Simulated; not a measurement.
# Run report: COS, geometry relaxation

- system: COS
- method: RKS PBE0-D4/def2-TZVP

Figures and captions count atoms from 1; the log counts them from 0 in places.

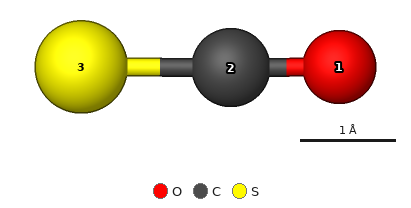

Figure 1. The input geometry (ball-and-stick view, seen on its broad side; atoms are numbered from 1 in the order of the input). Bond lengths as drawn: C–O 1.14 Å and C–S 1.58 Å.

### Input
```yaml
crystal:
  periodic: [false, false, false]
  atoms:
    - {symbol: O, position_ang: [0.933755, 0.553102, 3.027165]}
    - {symbol: C, position_ang: [0.093366, 0.052570, 2.437419]}
    - {symbol: S, position_ang: [-1.072407, -0.641880, 1.637135]}
basis:
  gaussian: {orbitals: def2-TZVP}
hamiltonian: {xc: pbe0, dispersion: d4}
relax: {f_tol: 0.005, max_steps: 200}
```

Run on 4 threads of Intel Xeon, 31 GiB of memory available, shared host.

Launch command:
```bash
dft run in.yaml --threads 4 --pin off --events-out ev --progress --plain --max-ram 9574MiB
```

### Log
```
Functional definition: PBE0
  name "PBE0"
  cite "Adamo & Barone, J. Chem. Phys. 110, 6158 (1999) doi:10.1063/1.478522"
  cite "Perdew, Burke & Ernzerhof, Phys. Rev. Lett. 77, 3865 (1996) doi:10.1103/PhysRevLett.77.3865"
  parent pbe
  parameter a = 0.25
  parameter kappa = 0.804
  parameter beta = 0.06672455060314922
  exchange = (1 - a)*pbe_x(kappa = kappa, mu = beta*pi^2/3) + a*exact_x
  correlation = pbe_c(beta = beta)
602 factors; their error is unknown
mean field evaluation 1: about -13910.8859 eV, gradient 4.2e1 eV
mean field evaluation 2: about -13897.6680 eV, gradient 8.9e1 eV
mean field evaluation 4: about -13914.0607 eV, gradient 6.1e0 eV
mean field evaluation 8: about -13914.1882 eV, gradient 1.8e-1 eV
mean field evaluation 16: about -13914.1882 eV, gradient 3.7e-5 eV
mean field -13914.18821587 eV, -511.3369855578 hartree, gradient 3.7e-5 eV, S^2 0.000000; 0 other end points of the search recorded, 0 dependent functions left out
the calculation of the forces begins
reference -13914.18823351 eV, -511.3369862058 hartree; 15, 15 occupied and 84, 84 virtual orbitals, 602 factors
relax step   1: F+E_penalty+E_count = -13914.22718877 eV  Δ(F+E_penalty+E_count) = +0.000e0 eV  max|allowed force component| = 1.328e0 eV/Å  Δτ_max = 0.0000 Å  (27 SCF iters, accepted)
these checks for a lower state are left out or cut short: starts, cluster_reference, orbital_swaps, neighbouring_geometries, increment
602 factors; their error is unknown
mean field -13914.19793855 eV, -511.3373428597 hartree, gradient 1.8e-5 eV, S^2 0.000000; 0 other end points of the search recorded, 0 dependent functions left out
the calculation of the forces begins
reference -13914.19795620 eV, -511.3373435084 hartree; 15, 15 occupied and 84, 84 virtual orbitals, 602 factors
relax step   2: F+E_penalty+E_count = -13914.23691181 eV  Δ(F+E_penalty+E_count) = -9.723e-3 eV  max|allowed force component| = 4.441e-1 eV/Å  Δτ_max = 0.0056 Å  (31 SCF iters, accepted)
these checks for a lower state are left out or cut short: starts, cluster_reference, orbital_swaps, neighbouring_geometries, increment
602 factors; their error is unknown
mean field evaluation 32: about -13914.2002 eV, gradient 1.9e-5 eV
mean field -13914.20020234 eV, -511.3374260524 hartree, gradient 1.9e-5 eV, S^2 0.000000; 0 other end points of the search recorded, 0 dependent functions left out
the calculation of the forces begins
reference -13914.20021999 eV, -511.3374267010 hartree; 15, 15 occupied and 84, 84 virtual orbitals, 602 factors
relax step   3: F+E_penalty+E_count = -13914.23920527 eV  Δ(F+E_penalty+E_count) = -2.293e-3 eV  max|allowed force component| = 4.744e-2 eV/Å  Δτ_max = 0.0068 Å  (31 SCF iters, accepted)
these checks for a lower state are left out or cut short: starts, cluster_reference, orbital_swaps, neighbouring_geometries, increment
602 factors; their error is unknown
mean field -13914.20027755 eV, -511.3374288161 hartree, gradient 1.8e-5 eV, S^2 0.000000; 0 other end points of the search recorded, 0 dependent functions left out
the calculation of the forces begins
reference -13914.20029520 eV, -511.3374294648 hartree; 15, 15 occupied and 84, 84 virtual orbitals, 602 factors
relax step   4: F+E_penalty+E_count = -13914.23927555 eV  Δ(F+E_penalty+E_count) = -7.028e-5 eV  max|allowed force component| = 3.073e-2 eV/Å  Δτ_max = 0.0010 Å  (32 SCF iters, accepted)
these checks for a lower state are left out or cut short: starts, cluster_reference, orbital_swaps, neighbouring_geometries, increment
602 factors; their error is unknown
mean field -13914.20032761 eV, -511.3374306558 hartree, gradient 1.8e-5 eV, S^2 0.000000; 0 other end points of the search recorded, 0 dependent functions left out
the calculation of the forces begins
reference -13914.20034526 eV, -511.3374313044 hartree; 15, 15 occupied and 84, 84 virtual orbitals, 602 factors
relax step   5: F+E_penalty+E_count = -13914.23932556 eV  Δ(F+E_penalty+E_count) = -5.001e-5 eV  max|allowed force component| = 2.811e-4 eV/Å  Δτ_max = 0.0021 Å  (32 SCF iters, accepted)
602 factors; their error is unknown
mean field evaluation 64: about -13914.2003 eV, gradient 2.4e-2 eV
```

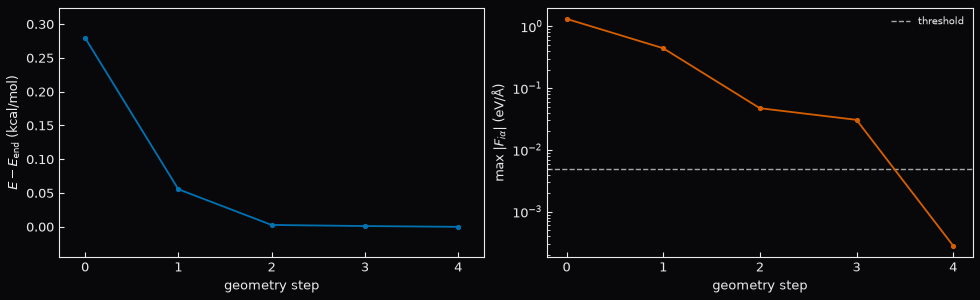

Figure 2. Progress of the relaxation, step by step (the first geometry is step 0 here and step 1 in the log). The largest move after the best rigid fit is that of C2, 0.010 Å. Largest moves by element: C 0.010 Å, S 0.009 Å, O 0.003 Å. Among the contacts that change: C2–S3 1.575 → 1.558 Å, O1–C2 1.142 → 1.152 Å. The energy falls by 0.28 kcal/mol in 4 geometry steps. Largest force component: 1.3 eV/Å at the start, 0.00028 eV/Å at the end. (Atoms are counted from 1 in the order of the input.)

```
mean field -13914.20032761 eV, -511.3374306558 hartree, gradient 1.8e-5 eV, S^2 0.000000; 1 other end points of the search recorded, 0 dependent functions left out
the calculation of the forces begins
reference -13914.20034526 eV, -511.3374313044 hartree; 15, 15 occupied and 84, 84 virtual orbitals, 602 factors
Total energy: -13914.23934321 eV, -511.3388644528 hartree
Atom 0 at     0.935425     0.554116     3.025508 Å, force     0.000281     0.000168     0.000080 eV/Å
Atom 1 at     0.084639     0.047338     2.436295 Å, force    -0.000233    -0.000140     0.000037 eV/Å
Atom 2 at    -1.065349    -0.637662     1.639916 Å, force    -0.000048    -0.000028    -0.000118 eV/Å
Dipole moment:    -0.107975    -0.064316    -0.074779 e Å
```

### Trajectory as extended XYZ (Å, eV, eV/Å), 5 frames, from step=1 to step=5
```
3
Properties=species:S:1:pos:R:3:forces:R:3 step=1 energy=-13914.22719
O     0.9338    0.5531    3.0272    0.7504   0.4472   0.4848
C     0.0934    0.0526    2.4374   -1.3277  -0.7913  -0.8510
S    -1.0724   -0.6419    1.6371    0.5773   0.3441   0.3661
3
Properties=species:S:1:pos:R:3:forces:R:3 step=2 energy=-13914.23691
O     0.9360    0.5545    3.0283    0.1033   0.0617   0.0381
C     0.0890    0.0499    2.4352   -0.4441  -0.2649  -0.2475
S    -1.0703   -0.6406    1.6382    0.3408   0.2032   0.2093
3
Properties=species:S:1:pos:R:3:forces:R:3 step=3 energy=-13914.23920
O     0.9343    0.5534    3.0264    0.0405   0.0243   0.0033
C     0.0855    0.0479    2.4340    0.0017   0.0007   0.0441
S    -1.0651   -0.6375    1.6413   -0.0422  -0.0250  -0.0474
3
Properties=species:S:1:pos:R:3:forces:R:3 step=4 energy=-13914.23928
O     0.9349    0.5538    3.0266    0.0043   0.0027  -0.0179
C     0.0855    0.0479    2.4345   -0.0079  -0.0050   0.0307
S    -1.0657   -0.6379    1.6407    0.0037   0.0023  -0.0128
3
Properties=species:S:1:pos:R:3:forces:R:3 step=5 energy=-13914.23933
O     0.9354    0.5541    3.0255    0.0003   0.0002   0.0001
C     0.0846    0.0473    2.4363   -0.0002  -0.0001   0.0000
S    -1.0653   -0.6377    1.6399    0.0000   0.0000  -0.0001
```

### Results in brief

```csv
quantity,value
outcome,converged
total energy,−13914.2393 eV
mean-field energy,−13914.2003 eV
dispersion energy,−0.0390 eV
SCF solution under orbital rotations,stable
largest force (length of the vector) at the end,under 0.001 eV/Å
dipole moment,0.70 D
wall time,3 s (CPU time 9.6 s)
peak memory,0.45 GiB
```
